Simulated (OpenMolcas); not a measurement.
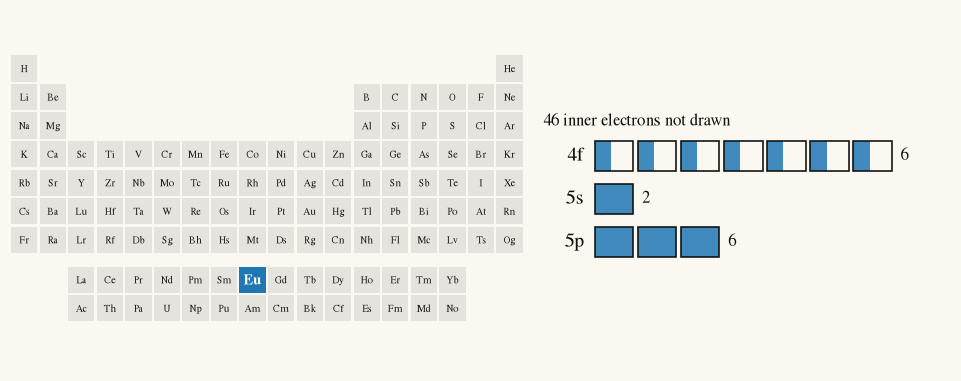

Left, the place of europium in the periodic table; right, the outer shells of the leading configuration of the lowest level: a box for each of the 2l + 1 orbitals, shaded by the share of the shell that is filled, with the electron count at the right.

**Run report: Eu³⁺, multiconfigurational calculation (part 1 of 2)**

Eu³⁺, among 6 point charges of −0.25 e at 2.52 Å, trigonal prism (D3h), axial distortion 0.94, whose field is part of the energies. Computed at this level: state-averaged CASSCF, active space 6 electrons in the shell 4f, basis ANO-RCC-VTZP, DKH2 scalar Hamiltonian, spin-orbit coupling by RASSI with atomic mean-field integrals (OpenMolcas).

## Input
```
&GATEWAY
Coord
1

Eu 0.0 0.0 0.0
Basis=ANO-RCC-VTZP
Group=NoSym
NoMove
AngMom=0.0 0.0 0.0
AMFI
XField
6 Angstrom 0
1.817435 0.000000 1.745660 -0.250000
-0.908717 1.573945 1.745660 -0.250000
-0.908717 -1.573945 1.745660 -0.250000
1.817435 0.000000 -1.745660 -0.250000
-0.908717 1.573945 -1.745660 -0.250000
-0.908717 -1.573945 -1.745660 -0.250000
&SEWARD
&RASSCF
FileOrb=start.orb
Symmetry=1
Spin=7
nActEl=6 0 0
Inactive=27
Ras2=7
CIRoot=7 7 1
SDav=7
CIMx=300
Iter=120 100
PrWF=0.3
OrbListing=Nothing
MaxOrb=0
>>> COPY $Project.JobIph JOB001
&RASSCF
FileOrb=start.orb
Symmetry=1
Spin=5
nActEl=6 0 0
Inactive=27
Ras2=7
CIRoot=140 140 1
SDav=140
CIMx=300
Iter=120 100
PrWF=0.3
OrbListing=Nothing
MaxOrb=0
CIOnly
>>> COPY $Project.JobIph JOB002
&RASSCF
FileOrb=start.orb
Symmetry=1
Spin=3
nActEl=6 0 0
Inactive=27
Ras2=7
CIRoot=162 162 1
SDav=588
CIMx=300
Iter=120 100
PrWF=0.3
OrbListing=Nothing
MaxOrb=0
CIOnly
>>> COPY $Project.JobIph JOB003
&RASSI
NrOfJobIphs=3 7 77 3
1 2 3 4 5 6 7
1 2 3 4 5 6 7 8 9 10 11 12 13 14 15 16 17 18 19 20 21 22 23 24 25 26 27
28 29 30 31 32 33 34 35 36 37 38 39 40 41 42 43 44 45 46 47 48 49 50 51
52 53 54 55 56 57 58 59 60 61 62 63 64 65 66 67 68 69 70 71 72 73 74 75
76 77
1 2 3
IphNames
JOB001
JOB002
JOB003
EJob
SpinOrbit
DIPRint=1.0
SOCoupling=1000.0
Subsets=2
Property=9
'ANGMOM' 1 'ANGMOM' 2 'ANGMOM' 3 'MLTPL  1' 1 'MLTPL  1' 2 'MLTPL  1' 3
'AMFI' 1 'AMFI' 2 'AMFI' 3
SOProperty=3
'ANGMOM' 1 'ANGMOM' 2 'ANGMOM' 3
```

The file start.orb holds starting orbitals from an earlier step. A driver script formed the levels outside the program, from RASSI's spin-orbit matrix and the active-space energies, averaged over the components of each term or state.

Hardware: 1 CPU thread, shared host.

## The program's output (extracts)
```
--- SEWARD ---
Basis set label: EU.ANO-RCC...8S7P5D3F2G1H.

      Electronic valence basis set:
      ------------------
      Associated Effective Charge  63.000000 au
      Associated Actual Charge     63.000000 au
      Nuclear Model: Point charge

      Shell  nPrim  nBasis  Cartesian Spherical Contaminant
         s      25       8        X
         p      22       7        X
         d      15       5                 X
         f      11       3                 X
         g       4       2                 X
         h       2       1                 X
                  Relativistic Douglas-Kroll-Hess integrals:
                    - DKH order of Hamiltonian: 2
                    - DKH order of Properties : 0
                  Atomic mean-field integrals
--- RASSCF ---
Wave function specifications:
      -----------------------------

      Number of closed shell electrons          54
      Number of electrons in active shells       6
      Max number of holes in RAS1 space          0
      Max nr of electrons in RAS3 space          0
      Number of inactive orbitals               27
      Number of active orbitals                  7
      Number of secondary orbitals              70
      Spin quantum number                      3.0
      State symmetry                             1
Orbital specifications:
      -----------------------

      Symmetry species                           1
                                                 a
      Frozen orbitals                            0
      Inactive orbitals                         27
      Active orbitals                            7
      RAS1 orbitals                              0
      RAS2 orbitals                              7
      RAS3 orbitals                              0
      Secondary orbitals                        70
      Deleted orbitals                           0
      Number of basis functions                104
      Number of CSFs                             7
      Number of root(s) required                 7
      Iter CI   SX   CI       RASSCF       Energy    max ROT     max BLB   max BLB  Level Ln srch  Step   QN
          iter iter root      energy       change     param      element    value   shift minimum  type update
 Nr of preliminary CI iterations:   1
      Total energies have been shifted. Add               -10000.00 au
        1   1   11    0  -834.31172895    0.00E+00  -8.38E-02   27  43 1 -2.97E-01*  0.00   0.00    SX    NO
        2   1   11    0  -834.40643195   -9.47E-02* -6.90E-02   24  37 1  1.78E-01*  0.40   0.00    SX    NO
        3   1   11    0  -834.44488508   -3.85E-02*  5.09E-02   18  46 1 -1.26E-01*  0.08   0.00    SX    NO
        4   1   11    0  -834.45481028   -9.93E-03*  4.36E-02   24  37 1  9.85E-02*  0.32   0.00    SX    NO
        5   1   11    0  -834.46469243   -9.88E-03*  1.69E-02   16  41 1  7.50E-02*  0.12   0.57    LS   YES
        6   1   10    0  -834.47783268   -1.31E-02*  1.48E-03   16  41 1  9.30E-03*  0.20   1.10    QN   YES
        7   1    7    0  -834.47795440   -1.22E-04* -5.00E-05   23  56 1  2.86E-04*  0.20   1.02    QN   YES
        8   1    6    0  -834.47795453   -1.28E-07* -1.28E-05   26  47 1 -3.74E-05   0.20   1.04    QN   YES
        9   1    5    0  -834.47795453   -4.08E-09   5.59E-06   25  51 1  1.36E-05   0.20   1.12    QN   YES
      Convergence after  9 iterations
       10   1    5    0  -834.47795453   -3.49E-10   5.59E-06   26  47 1 -3.23E-06   0.20   1.12    QN   YES
      Natural orbitals and occupation numbers for root  1
      sym 1:   1.000000   0.000000   1.000000   1.000000   1.000000   1.000000   1.000000
      Natural orbitals and occupation numbers for root  2
      sym 1:   1.000000   1.000000   0.000000   1.000000   1.000000   1.000000   1.000000
      Natural orbitals and occupation numbers for root  3
      sym 1:   1.000000   1.000000   1.000000   1.000000   0.000000   1.000000   1.000000
::    RASSCF root number  1 Total energy: -10834.47836613
::    RASSCF root number  2 Total energy: -10834.47831916
::    RASSCF root number  3 Total energy: -10834.47831916
::    RASSCF root number  4 Total energy: -10834.47804706
::    RASSCF root number  5 Total energy: -10834.47804706
::    RASSCF root number  6 Total energy: -10834.47729655
::    RASSCF root number  7 Total energy: -10834.47728659
--- RASSCF ---
Wave function specifications:
      -----------------------------

      Number of closed shell electrons          54
      Number of electrons in active shells       6
      Max number of holes in RAS1 space          0
      Max nr of electrons in RAS3 space          0
      Number of inactive orbitals               27
      Number of active orbitals                  7
      Number of secondary orbitals              70
      Spin quantum number                      2.0
      State symmetry                             1
Orbital specifications:
      -----------------------

      Symmetry species                           1
                                                 a
      Frozen orbitals                            0
      Inactive orbitals                         27
      Active orbitals                            7
      RAS1 orbitals                              0
      RAS2 orbitals                              7
      RAS3 orbitals                              0
      Secondary orbitals                        70
      Deleted orbitals                           0
      Number of basis functions                104
      Number of CSFs                           140
      Number of root(s) required               140
      Iter CI   SX   CI       RASSCF       Energy    max ROT     max BLB   max BLB  Level Ln srch  Step   QN
          iter iter root      energy       change     param      element    value   shift minimum  type update
 Nr of preliminary CI iterations:   1
        1   1    0    0-10834.25507780    0.00E+00   0.00E+00   28  62 1 -1.79E-02*  0.00   0.00    SX    NO
      Natural orbitals and occupation numbers for root  1
      sym 1:   0.951962   0.821703   0.817364   0.951843   0.817364   0.819882   0.819882
      Natural orbitals and occupation numbers for root  2
      sym 1:   0.909371   0.924707   0.773311   0.882997   0.819719   0.781290   0.908605
      Natural orbitals and occupation numbers for root  3
      sym 1:   0.924814   0.882999   0.819851   0.909206   0.773236   0.908604   0.781290
::    RASSCF root number  1 Total energy: -10834.36774069
::    RASSCF root number  2 Total energy: -10834.36764600
::    RASSCF root number  3 Total energy: -10834.36764600
::    RASSCF root number  4 Total energy: -10834.36747696
::    RASSCF root number  5 Total energy: -10834.36747696
::    RASSCF root number  6 Total energy: -10834.35186184
::    RASSCF root number  7 Total energy: -10834.35186184
::    RASSCF root number  8 Total energy: -10834.35172657
::    RASSCF root number  9 Total energy: -10834.35171760
::    RASSCF root number 10 Total energy: -10834.35171760
::    RASSCF root number 11 Total energy: -10834.35171102
::    RASSCF root number 12 Total energy: -10834.35171102
::    RASSCF root number 13 Total energy: -10834.35169278
::    RASSCF root number 14 Total energy: -10834.35169278
::    RASSCF root number 15 Total energy: -10834.35166100
::    RASSCF root number 16 Total energy: -10834.35165740
::    RASSCF root number 17 Total energy: -10834.35163532
::    RASSCF root number 18 Total energy: -10834.35163529
::    RASSCF root number 19 Total energy: -10834.35162802
::    RASSCF root number 20 Total energy: -10834.35162802
::    RASSCF root number 21 Total energy: -10834.35161416
::    RASSCF root number 22 Total energy: -10834.35161416
::    RASSCF root number 23 Total energy: -10834.34608297
::    RASSCF root number 24 Total energy: -10834.34606813
::    RASSCF root number 25 Total energy: -10834.34606813
::    RASSCF root number 26 Total energy: -10834.34601438
::    RASSCF root number 27 Total energy: -10834.34601438
::    RASSCF root number 28 Total energy: -10834.34588673
::    RASSCF root number 29 Total energy: -10834.34588384
::    RASSCF root number 30 Total energy: -10834.34559507
--- RASSCF ---
Wave function specifications:
      -----------------------------

      Number of closed shell electrons          54
      Number of electrons in active shells       6
      Max number of holes in RAS1 space          0
      Max nr of electrons in RAS3 space          0
      Number of inactive orbitals               27
      Number of active orbitals                  7
      Number of secondary orbitals              70
      Spin quantum number                      1.0
      State symmetry                             1
Orbital specifications:
      -----------------------

      Symmetry species                           1
                                                 a
      Frozen orbitals                            0
      Inactive orbitals                         27
      Active orbitals                            7
      RAS1 orbitals                              0
      RAS2 orbitals                              7
      RAS3 orbitals                              0
      Secondary orbitals                        70
      Deleted orbitals                           0
      Number of basis functions                104
      Number of CSFs                           588
      Number of root(s) required               162
      Iter CI   SX   CI       RASSCF       Energy    max ROT     max BLB   max BLB  Level Ln srch  Step   QN
          iter iter root      energy       change     param      element    value   shift minimum  type update
 Nr of preliminary CI iterations:   1
        1   1    0    0-10834.24755929    0.00E+00   0.00E+00   28  62 1 -1.94E-02*  0.00   0.00    SX    NO
      Natural orbitals and occupation numbers for root  1
      sym 1:   0.867956   0.850710   0.850710   0.866878   0.849825   0.856960   0.856960
      Natural orbitals and occupation numbers for root  2
      sym 1:   0.861355   0.856245   0.851842   0.856372   0.859421   0.852797   0.861966
      Natural orbitals and occupation numbers for root  3
      sym 1:   0.857147   0.856240   0.861672   0.858452   0.851721   0.861968   0.852801
::    RASSCF root number  1 Total energy: -10834.27438547
::    RASSCF root number  2 Total energy: -10834.27438487
::    RASSCF root number  3 Total energy: -10834.27438487
::    RASSCF root number  4 Total energy: -10834.26929294
::    RASSCF root number  5 Total energy: -10834.26929294
::    RASSCF root number  6 Total energy: -10834.26919508
::    RASSCF root number  7 Total energy: -10834.26919508
::    RASSCF root number  8 Total energy: -10834.26910770
::    RASSCF root number  9 Total energy: -10834.26910770
::    RASSCF root number 10 Total energy: -10834.26902618
::    RASSCF root number 11 Total energy: -10834.26902618
::    RASSCF root number 12 Total energy: -10834.26894911
::    RASSCF root number 13 Total energy: -10834.26894911
::    RASSCF root number 14 Total energy: -10834.26887688
::    RASSCF root number 15 Total energy: -10834.26887682
::    RASSCF root number 16 Total energy: -10834.26881078
::    RASSCF root number 17 Total energy: -10834.26881078
::    RASSCF root number 18 Total energy: -10834.26875284
::    RASSCF root number 19 Total energy: -10834.26875284
::    RASSCF root number 20 Total energy: -10834.26870812
::    RASSCF root number 21 Total energy: -10834.26870164
::    RASSCF root number 22 Total energy: -10834.26866900
::    RASSCF root number 23 Total energy: -10834.26866900
::    RASSCF root number 24 Total energy: -10834.26864694
::    RASSCF root number 25 Total energy: -10834.26864694
::    RASSCF root number 26 Total energy: -10834.26863946
::    RASSCF root number 27 Total energy: -10834.26467682
::    RASSCF root number 28 Total energy: -10834.26467682
::    RASSCF root number 29 Total energy: -10834.26458739
::    RASSCF root number 30 Total energy: -10834.26458739
```

(Continued in part 2.) Outcome of the run: converged.

The OpenMolcas run behind this took 72 s of wall time on one thread (processor not recorded).
